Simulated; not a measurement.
# SiC (P6_3mc): N_i (void), q = +1

Aim: the structure, spin and electronic states of N_i (void) in SiC (P6_3mc) with charge +1. The model is a cell of 108 host atoms with 1 N put in.

Main program and level: unnamed code; plane-wave PAW DFT, r2SCAN; relaxation and single points of a defect supercell at fixed charge in a uniform background.

### Step 1. The structure

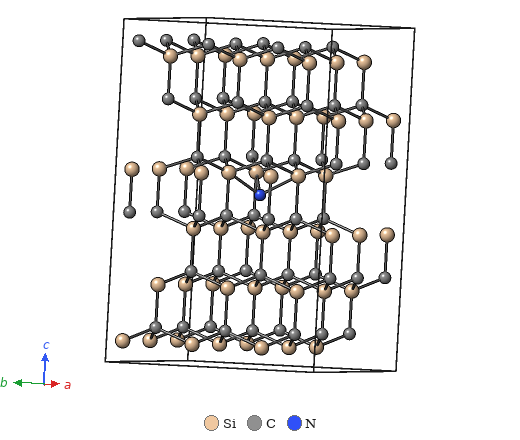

Start, viewed from a free direction; silicon light orange, carbon grey, nitrogen blue.

The cell holds 109 atoms: 54 Si, 54 C and 1 N. Cell: a = 9.236 Å, b = 9.236 Å, c = 15.108 Å, α = 90.0°, β = 90.0°, γ = 120.0°. It derives from SiC (space group P6_3mc). Nearest the centre at fractional (0.111, 0.222, 0.437): N109 at 0.00 Å, Si5 at 2.01 Å, Si53 at 2.01 Å, Si17 at 2.01 Å, C8 at 2.01 Å, C56 at 2.01 Å, C20 at 2.01 Å, Si74 at 2.37 Å. The cell carries charge +1.

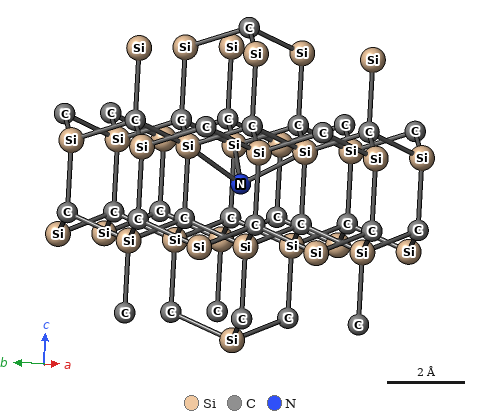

The atoms within 5 Å of the centre.

The host's dielectric constants go in as inputs: (7.09, 7.09, 7.35) for the electrons alone, (10.43, 10.43, 10.95) with the ions, computed on the host (DFPT, PBEsol, on the r2SCAN cell), and a cell off the functional's own equilibrium shifts the ionic part.

The cell's shortest repeat is 9.2 Å.

### Step 2. Relaxation, r2SCAN

Random displacements of about 0.05 Å break the site symmetry at the start, so that the relaxation can reach a distorted minimum if there is one. Forces are taken at one point at (¼, ¼, ¼). The cell holds 1 electron fewer than the neutral one, with a uniform background that keeps it neutral on the whole.

qp1.relax/input.yaml reads:

```yaml
crystal:
  lattice:
    - [9.23599493, 0.0, 0.0]
    - [-4.61799746, 7.99860624, 0.0]
    - [0.0, 0.0, 15.1078644]
  atoms:
    - { symbol: Si, position: [0.11111111, 0.22222222, 0.8329854] }
    - { symbol: Si, position: [0.22222222, 0.11111111, 0.3329854] }
    - { symbol: Si, position: [0.22222222, 0.11111111, 0.66650102] }
    - { symbol: Si, position: [0.11111111, 0.22222222, 0.16650102] }
    - { symbol: Si, position: [0.0, 0.0, 0.49972248] }
    - { symbol: Si, position: [0.0, 0.0, 0.99972248] }
    - { symbol: C, position: [0.0, 0.0, 0.87436694] }
    - { symbol: C, position: [0.0, 0.0, 0.37436694] }
    - { symbol: C, position: [0.11111111, 0.22222222, 0.70799668] }
    - { symbol: C, position: [0.22222222, 0.11111111, 0.20799668] }
    - { symbol: C, position: [0.22222222, 0.11111111, 0.54152848] }
    - { symbol: C, position: [0.11111111, 0.22222222, 0.04152848] }
    - { symbol: Si, position: [0.11111111, 0.55555556, 0.8329854] }
    - { symbol: Si, position: [0.22222222, 0.44444444, 0.3329854] }
    - { symbol: Si, position: [0.22222222, 0.44444444, 0.66650102] }
    - { symbol: Si, position: [0.11111111, 0.55555556, 0.16650102] }
    - { symbol: Si, position: [0.0, 0.33333333, 0.49972248] }
    - { symbol: Si, position: [0.0, 0.33333333, 0.99972248] }
    - { symbol: C, position: [0.0, 0.33333333, 0.87436694] }
    - { symbol: C, position: [0.0, 0.33333333, 0.37436694] }
    - { symbol: C, position: [0.11111111, 0.55555556, 0.70799668] }
    - { symbol: C, position: [0.22222222, 0.44444444, 0.20799668] }
    - { symbol: C, position: [0.22222222, 0.44444444, 0.54152848] }
    - { symbol: C, position: [0.11111111, 0.55555556, 0.04152848] }
    - { symbol: Si, position: [0.11111111, 0.88888889, 0.8329854] }
    - { symbol: Si, position: [0.22222222, 0.77777778, 0.3329854] }
    - { symbol: Si, position: [0.22222222, 0.77777778, 0.66650102] }
    - { symbol: Si, position: [0.11111111, 0.88888889, 0.16650102] }
    - { symbol: Si, position: [0.0, 0.66666667, 0.49972248] }
    - { symbol: Si, position: [0.0, 0.66666667, 0.99972248] }
    - { symbol: C, position: [0.0, 0.66666667, 0.87436694] }
    - { symbol: C, position: [0.0, 0.66666667, 0.37436694] }
    - { symbol: C, position: [0.11111111, 0.88888889, 0.70799668] }
    - { symbol: C, position: [0.22222222, 0.77777778, 0.20799668] }
    - { symbol: C, position: [0.22222222, 0.77777778, 0.54152848] }
    - { symbol: C, position: [0.11111111, 0.88888889, 0.04152848] }
    - { symbol: Si, position: [0.44444444, 0.22222222, 0.8329854] }
    - { symbol: Si, position: [0.55555556, 0.11111111, 0.3329854] }
    - { symbol: Si, position: [0.55555556, 0.11111111, 0.66650102] }
    - { symbol: Si, position: [0.44444444, 0.22222222, 0.16650102] }
    - { symbol: Si, position: [0.33333333, 0.0, 0.49972248] }
    - { symbol: Si, position: [0.33333333, 0.0, 0.99972248] }
    - { symbol: C, position: [0.33333333, 0.0, 0.87436694] }
    - { symbol: C, position: [0.33333333, 0.0, 0.37436694] }
    - { symbol: C, position: [0.44444444, 0.22222222, 0.70799668] }
    - { symbol: C, position: [0.55555556, 0.11111111, 0.20799668] }
    - { symbol: C, position: [0.55555556, 0.11111111, 0.54152848] }
    - { symbol: C, position: [0.44444444, 0.22222222, 0.04152848] }
    - { symbol: Si, position: [0.44444444, 0.55555556, 0.8329854] }
    - { symbol: Si, position: [0.55555556, 0.44444444, 0.3329854] }
    - { symbol: Si, position: [0.55555556, 0.44444444, 0.66650102] }
    - { symbol: Si, position: [0.44444444, 0.55555556, 0.16650102] }
    - { symbol: Si, position: [0.33333333, 0.33333333, 0.49972248] }
    - { symbol: Si, position: [0.33333333, 0.33333333, 0.99972248] }
    - { symbol: C, position: [0.33333333, 0.33333333, 0.87436694] }
    - { symbol: C, position: [0.33333333, 0.33333333, 0.37436694] }
    - { symbol: C, position: [0.44444444, 0.55555556, 0.70799668] }
    - { symbol: C, position: [0.55555556, 0.44444444, 0.20799668] }
    - { symbol: C, position: [0.55555556, 0.44444444, 0.54152848] }
    - { symbol: C, position: [0.44444444, 0.55555556, 0.04152848] }
[... 34 lines left out ...]
    - { symbol: C, position: [0.88888889, 0.44444444, 0.54152848] }
    - { symbol: C, position: [0.77777778, 0.55555556, 0.04152848] }
    - { symbol: Si, position: [0.77777778, 0.88888889, 0.8329854] }
    - { symbol: Si, position: [0.88888889, 0.77777778, 0.3329854] }
    - { symbol: Si, position: [0.88888889, 0.77777778, 0.66650102] }
    - { symbol: Si, position: [0.77777778, 0.88888889, 0.16650102] }
    - { symbol: Si, position: [0.66666667, 0.66666667, 0.49972248] }
    - { symbol: Si, position: [0.66666667, 0.66666667, 0.99972248] }
    - { symbol: C, position: [0.66666667, 0.66666667, 0.87436694] }
    - { symbol: C, position: [0.66666667, 0.66666667, 0.37436694] }
    - { symbol: C, position: [0.77777778, 0.88888889, 0.70799668] }
    - { symbol: C, position: [0.88888889, 0.77777778, 0.20799668] }
    - { symbol: C, position: [0.88888889, 0.77777778, 0.54152848] }
    - { symbol: C, position: [0.77777778, 0.88888889, 0.04152848] }
    - { symbol: "N", position: [0.111111, 0.222222, 0.437048] }
  host:
    repeats: [3, 3, 1]
    atoms:
      - { symbol: Si, position: [0.33333333, 0.66666667, 0.8329854] }
      - { symbol: Si, position: [0.66666667, 0.33333333, 0.3329854] }
      # ... 10 more atoms of the perfect host
total_charge: 1
basis:
  ecutwfc: 500
  xc_grid: 2
hamiltonian:
  xc: r2scan
  pseudopotentials: { kind: paw, paw: { folder: soft_1 } }
kpoints:
  mp_grid: { grid: [1, 1, 1], shift: [0.25, 0.25, 0.25] }
scf:
  occupations: { method: fixed }
  max_iter: 60
output:
  forces: true
  charged_corrections:
    epsilon: [7.09, 7.09, 7.35]
    static_epsilon: [10.43, 10.43, 10.95]
    defect_position: [0.111111, 0.222222, 0.437048]
relax:
  f_tol: 0.02
  max_steps: 80
  random_displacement: { amplitude: 0.05, seed: 1924 }
checkpoint:
  write: "../qp1.relax.run"
  compress: false
  write_wavefunctions: true
  write_every: 100000
```

Launch:

```sh
$ dft run input.yaml --threads 4 --pin off --max-ram 15073MiB --backend cpu --events-out ev --progress --plain --runs-dir out
```

Numbers of over 12 decimals in the logs are rounded to 6 here.

What it wrote:

```text
[... repeated set-up lines and file paths are left out, and long positions are rounded to six places ...]
Engine: dft, aarch64-unknown-linux-gnu
Pseudopotentials: kind: paw
Pseudopotential: Si, paw, valence charge 4, recommended cutoff 500 eV (meta_gga), soft_1/Si.paw
Pseudopotential: C, paw, valence charge 4, recommended cutoff 500 eV (meta_gga), soft_1/C.paw
Pseudopotential: N, paw, valence charge 5, recommended cutoff 500 eV (meta_gga), soft_1/N.paw
Functional definition: r2SCAN
  parameter k0 = 0.174
  parameter k1 = 0.065
  parameter a1 = 4.9479
  exchange = r2scan_x(k0 = k0, k1 = k1, a1 = a1)
  correlation = r2scan_c
Crystal: 109 atoms, lattice volume = 1116.095 Å³
Basis set: ecut = 500 eV, 28399 PW (Γ), exchange–correlation on 144×144×240 points (8 copies of the dense FFT grid, shifted against one another)
Bands: 327, of which v1, the nominal top of the filled ones, is band 218 counted from 1 (217 counted from 0)
Symmetry: 1 space group operations
k-points: 1
Non-local potential: Si, projectors of the file, l = 0: 2, l = 1: 2, l = 2: 1
Non-local potential: C, projectors of the file, l = 0: 2, l = 1: 2, l = 2: 1
Non-local potential: N, projectors of the file, l = 0: 2, l = 1: 2, l = 2: 1
PAW form: soft (Blöchl's): semilocal exchange-correlation on the pseudo side does not see the compensation charge
PAW frozen core: Si, regenerated for the run's functional (the file was generated under x = pbe(κ = 0.804, μ = 0.219515), c = pbe(β = 0.066725))
PAW frozen core: C, regenerated for the run's functional (the file was generated under x = pbe(κ = 0.804, μ = 0.219515), c = pbe(β = 0.066725))
PAW frozen core: N, regenerated for the run's functional (the file was generated under x = pbe(κ = 0.804, μ = 0.219515), c = pbe(β = 0.066725))
PAW one-centre angular grid: Si, 302 points (default); XC on 160 Gauss nodes
PAW one-centre angular grid: C, 302 points (default); XC on 219 of its mesh's 2255 points in the sphere
PAW one-centre angular grid: N, 302 points (default); XC on 160 Gauss nodes
Initial density: superposition of atomic densities (chi_scale 0.1, normalization cell, long waves kept (reshape's long-wave potential 0.40 eV rms))
Initial wavefunctions: pseudopotential atomic-orbital guess
Functional: x = r2scan, c = r2scan; τ floored in thin density (d = 2e-4 eV/Å³)
SCF iter   1: F=—  HF=-48580.220047 eV  |F-HF|=—  |Δ(HF+E_count)|=         —  Δρ=1.36e-1  dr2=2.63e2  dr2_τ=2.79e1  ethr=3.10e-3  ⟨swp⟩=5.0  Hψ=1125  notcnv=0  defer=107
preconditioner: auto → Resta (q_TF=auto, 2.333 Å⁻¹)  ε∞=3.9  [insulator: Δε(μ)=0.231 eV  Ē_g=13.625 eV  n_scr=244 (ndim 8)  ℏωp=23.2 eV  f_vac=0.000  ε∞_Penn≈3.9]
SCF iter   2: F=—  HF=-48516.495426 eV  |F-HF|=—  |Δ(HF+E_count)|=    6.37e1  Δρ=5.23e-2  dr2=2.91e1  dr2_τ=3.87e0  ethr=3.10e-3  ⟨swp⟩=5.0  Hψ=690  notcnv=0  defer=107
SCF iter   3: F=—  HF=-48518.338329 eV  |F-HF|=—  |Δ(HF+E_count)|=    1.84e0  Δρ=2.83e-2  dr2=9.61e0  dr2_τ=1.07e0  ethr=3.10e-3  ⟨swp⟩=5.0  Hψ=565  notcnv=0  defer=107
SCF iter   4: F=—  HF=-48517.847245 eV  |F-HF|=—  |Δ(HF+E_count)|=   4.91e-1  Δρ=1.25e-2  dr2=1.33e0  dr2_τ=9.94e-2  ethr=2.20e-3  ⟨swp⟩=4.0  Hψ=560  notcnv=0  defer=107
SCF iter   5: F=—  HF=-48517.989232 eV  |F-HF|=—  |Δ(HF+E_count)|=   1.42e-1  Δρ=4.91e-3  dr2=2.30e-1  dr2_τ=1.23e-2  ethr=3.06e-4  ⟨swp⟩=3.0  Hψ=340  notcnv=0  defer=107
SCF iter   6: F=—  HF=-48517.984162 eV  |F-HF|=—  |Δ(HF+E_count)|=   5.07e-3  Δρ=2.24e-3  dr2=5.27e-2  dr2_τ=3.48e-3  ethr=5.27e-5  ⟨swp⟩=3.0  Hψ=447  notcnv=0  defer=107
SCF iter   7: F=—  HF=-48517.983157 eV  |F-HF|=—  |Δ(HF+E_count)|=   1.01e-3  Δρ=5.18e-4  dr2=1.98e-3  dr2_τ=2.84e-4  ethr=1.21e-5  ⟨swp⟩=3.0  Hψ=230  notcnv=0  defer=107
SCF iter   8: F=—  HF=-48517.983578 eV  |F-HF|=—  |Δ(HF+E_count)|=   4.21e-4  Δρ=2.31e-4  dr2=5.22e-4  dr2_τ=2.04e-5  ethr=4.55e-7  ⟨swp⟩=2.0  Hψ=545  notcnv=0  defer=107
SCF iter   9: F=—  HF=-48517.983680 eV  |F-HF|=—  |Δ(HF+E_count)|=   1.02e-4  Δρ=7.40e-5  dr2=6.69e-5  dr2_τ=3.37e-6  ethr=1.20e-7  ⟨swp⟩=2.0  Hψ=443  notcnv=0  defer=107
SCF iter  10: F=—  HF=-48517.983682 eV  |F-HF|=—  |Δ(HF+E_count)|=   2.52e-6  Δρ=4.36e-5  dr2=1.59e-5  dr2_τ=8.93e-7  ethr=1.53e-8  ⟨swp⟩=2.0  Hψ=443  notcnv=0  defer=107
SCF iter  11: F=-48517.983681 eV  HF=-48517.983682 eV  |F-HF|=5.83e-7  |Δ(HF+E_count)|=   6.17e-7  Δρ=1.13e-5  dr2=1.21e-6  dr2_τ=6.41e-8  ethr=2.29e-9  ⟨swp⟩=4.0  Hψ=887  notcnv=0
SCF 1 converged in 11 iterations: F = -48517.983681 eV  dr2 = 1.21e-6
  greatest PAW one-centre occupation: 0.868 electrons in one spin orbital (limit 2), on the N atom at site 108 (counted from 0), in its partial waves of l = 0
relax step   1: F+E_penalty+E_count = -48517.98368116 eV  Δ(F+E_penalty+E_count) = +0.000e0 eV  max|allowed force component| = 3.143e0 eV/Å  Δτ_max = 0.0000 Å  (11 SCF iters, dr2 threshold 1.00e-5 eV, accepted)
[...]
relax step   2: F+E_penalty+E_count = -48521.08409298 eV  Δ(F+E_penalty+E_count) = -3.100e0 eV  max|allowed force component| = 1.825e0 eV/Å  Δτ_max = 0.0818 Å  (7 SCF iters, dr2 threshold 1.00e-4 eV, accepted)
relax step   3: F+E_penalty+E_count = -48522.61856328 eV  Δ(F+E_penalty+E_count) = -1.534e0 eV  max|allowed force component| = 1.345e0 eV/Å  Δτ_max = 0.2000 Å  (7 SCF iters, dr2 threshold 1.00e-4 eV, accepted)
[...]
relax step  14: F+E_penalty+E_count = -48526.99672631 eV  Δ(F+E_penalty+E_count) = +6.533e-3 eV  max|allowed force component| = 8.886e-1 eV/Å  Δτ_max = 0.1501 Å  (6 SCF iters, dr2 threshold 2.97e-5 eV, rejected (line search))
relax step  15: F+E_penalty+E_count = -48527.10187895 eV  Δ(F+E_penalty+E_count) = -9.862e-2 eV  max|allowed force component| = 4.596e-1 eV/Å  Δτ_max = 0.0721 Å  (7 SCF iters, accepted)
relax step  16: F+E_penalty+E_count = -48527.08350694 eV  Δ(F+E_penalty+E_count) = +1.837e-2 eV  max|allowed force component| = 7.090e-1 eV/Å  Δτ_max = 0.0792 Å  (6 SCF iters, dr2 threshold 1.32e-5 eV, rejected (line search))
relax step  17: F+E_penalty+E_count = -48527.11346330 eV  Δ(F+E_penalty+E_count) = -1.158e-2 eV  max|allowed force component| = 9.154e-2 eV/Å  Δτ_max = 0.0383 Å  (7 SCF iters, accepted)
relax step  18: F+E_penalty+E_count = -48527.11397716 eV  Δ(F+E_penalty+E_count) = -5.139e-4 eV  max|allowed force component| = 5.144e-2 eV/Å  Δτ_max = 0.0116 Å  (5 SCF iters, dr2 threshold 5.24e-7 eV, accepted)
[...]
relax step  19: F+E_penalty+E_count = -48527.11415334 eV  Δ(F+E_penalty+E_count) = -1.762e-4 eV  max|allowed force component| = 1.025e-2 eV/Å  Δτ_max = 0.0036 Å  (5 SCF iters, accepted)
NSCF: frozen V_eff on 1 k-points
the band table was solved once a step of the walk had ended and its energy, with any forces and stress, was formed, with the checks that follow a solve (1678 applications of the Hamiltonian). They found nothing against the state; [...]
iter 1 solved again at ethr=4.77e-12 eV; its pass at ethr=3.10e-3 eV (dr2=2.08e-8 eV) is discarded
SCF iter   1: F=—  HF=-48527.114153 eV  |F-HF|=—  |Δ(HF+E_count)|=         —  Δρ=1.42e-6  dr2=2.09e-8  dr2_τ=3.16e-9  ethr=4.77e-12  ⟨swp⟩=1.0  Hψ=911  notcnv=0
SCF iter   2: F=-48527.114153 eV  HF=-48527.114153 eV  |F-HF|=1.40e-9  |Δ(HF+E_count)|=   1.36e-9  Δρ=5.47e-7  dr2=2.45e-9  dr2_τ=5.89e-10  ethr=4.77e-12  ⟨swp⟩=4.0  Hψ=985  notcnv=0
SCF 20 converged in 2 iterations: F = -48527.114153 eV  dr2 = 2.45e-9
NSCF: frozen V_eff on 1 k-points
the band table was solved once a step of the walk had ended and its energy, with any forces and stress, was formed, with the checks that follow a solve (1056 applications of the Hamiltonian). They found nothing against the state; [...]
SCF converged after 2 iterations
Free energy (F): -48527.114153 eV
Harris-Foulkes:  -48527.114153 eV  (|F-HF|=1.40e-9)
Internal energy: -48527.114153 eV  (E = F + TS)
E sigma→0 (E₀):  -48527.114153 eV
Fermi energy:    9.758888 eV
--- Per-component energies (eV) ---
  E_band       = 1378.420067
  E_kinetic    = 7343.986939
  E_local      = -5411.626651  (includes V_loc(G=0)·N_el)
  E_nonlocal   = 2416.417682
  E_hartree    = 1847.360887
  E_xc         = -5531.931498
  E_vxc        = -6438.590179  (∫ρ·V_xc dr)
  E_paw        = -33605.252302  (= ΣΔE_a)
  E_vpaw       = -527.075709  (= ΣTr[D̂ρ^β])
  E_aug_tail   = 0.000799  (compensation charges beyond the density's cutoff)
  E_vtau       = 300.585530  (kinetic-family band-sum trace: ∫τ·v_τ [+ j·A + Jᵃ·Aᵃ] dr)
  E_ewald      = -15580.575268
  E_core_change = -5.494742  (= ΣΔE_core)
  E_smearing   = -0.000000  (= −TS)
  E_closure    = 0.000000  (closes the sum)
  E_deformation_potential = 18.179519  (in the stress; not in F)
  Σ components = -48527.114153   (vs F -48527.114153, Δ=0.00e0)
--- Forces (eV/Å), atoms counted from 1 ---
  atom   1  Si     0.00050401     0.00003252    -0.00023362
  atom   2  Si     0.00180871     0.00598954    -0.00306257
  [... 2 atoms left out ...]
  atom   5  Si     0.00346041     0.00239090     0.00604583
  [... 2 atoms left out ...]
  atom   8  C      0.00285873     0.00564780     0.00894905
  [... 5 atoms left out ...]
  atom  14  Si     0.00055681     0.00013635    -0.00119619
  [... 2 atoms left out ...]
  atom  17  Si     0.00032265    -0.00005881    -0.00051460
  [... 2 atoms left out ...]
  atom  20  C      0.00008716     0.00040503     0.00007648
  [... 32 atoms left out ...]
  atom  53  Si     0.00044801    -0.00170587    -0.00030777
  [... 2 atoms left out ...]
  atom  56  C     -0.00129985    -0.00243002    -0.00014682
  [... 17 atoms left out ...]
  atom  74  Si    -0.00183075     0.00181783    -0.00605442
  [... 34 atoms left out ...]
  atom 109  N     -0.00446662    -0.00687058    -0.01067292
  max |Σ_I F_I| component: 4.53e-2 eV/Å
--- Charged-cell corrections in eV (Makov–Payne, q = +1.000 e, ε = [10.430, 10.430, 10.950]) ---
  F (periodic)     = -48527.114153  (uncorrected; the corrections below are reported, never added to it)
  E_corr1          = +0.166523  (monopole, q²α_M/2ε̄L, of the cell on which ε is isotropic)
  F Makov-Payne    = -48526.947631  (F + E_corr1; no measured alignment; for a localised charge, not one spread in a band: unchecked)
  no potential alignment in this run, which stands beside a crystal: run the host's input off dft write-host-input, and read the two finished runs by dft place-levels (neither reads a slab, a wire or a sheet, whose cell leaves a vacuum)
--- Band table (eV) ---
  k-point 0: bands = ["-10.3985", "-6.3734", "-6.0762", "-5.9276", [... 319 left out ...] "18.1890", "18.2424", "18.2675", "18.2936"]
--- Relaxed structure (19 steps of the walk, 17 accepted, 0 SCFs on fresh bases) ---
  F+E_penalty+E_count = -48527.11415334 eV   max|allowed force component| = 1.025e-2 eV/Å
  atoms:
    - { symbol: Si, position: [0.112201, 0.223833, 0.833895] }
    - { symbol: Si, position: [0.246642, 0.122508, 0.336647] }
    [... 2 atoms left out ...]
    - { symbol: Si, position: [0.016474, 0.015162, 0.515487] }
    [... 2 atoms left out ...]
    - { symbol: C, position: [-0.060168, -0.029219, 0.349239] }
    [... 5 atoms left out ...]
    - { symbol: Si, position: [0.220329, 0.443392, 0.332767] }
    [... 2 atoms left out ...]
    - { symbol: Si, position: [0.001087, 0.335217, 0.499684] }
    [... 2 atoms left out ...]
    - { symbol: C, position: [-0.003474, 0.330234, 0.373480] }
    [... 32 atoms left out ...]
    - { symbol: Si, position: [0.339687, 0.340318, 0.502592] }
    [... 2 atoms left out ...]
    - { symbol: C, position: [0.340508, 0.341280, 0.376174] }
    [... 17 atoms left out ...]
    - { symbol: Si, position: [0.863858, 0.115050, 0.325379] }
    [... 34 atoms left out ...]
    - { symbol: N, position: [0.066865, 0.045241, 0.404933] }
```

Run time: 9.8 min. Hardware: 4 threads of Arm Neoverse V1, shared host; peak memory 3 GiB.

(Continued in part 2 of 2.)

[Logs are printed without paths, hosts, clocks, repeated set-up lines and the standing remarks that a program may print on its own settings, such as how far it seeks lower states.]

[Hosts, paths, dates, database ids (printed as entryN), source tags and the programs' standing remarks are cut or masked in the printed files.]

[A defect's name tells the site on which it was built; relaxed atoms can leave that site.]

[For some hosts the program warned that the k-mesh of the response run may be too coarse for force constants and the static dielectric constant; such warnings are not shown here.]
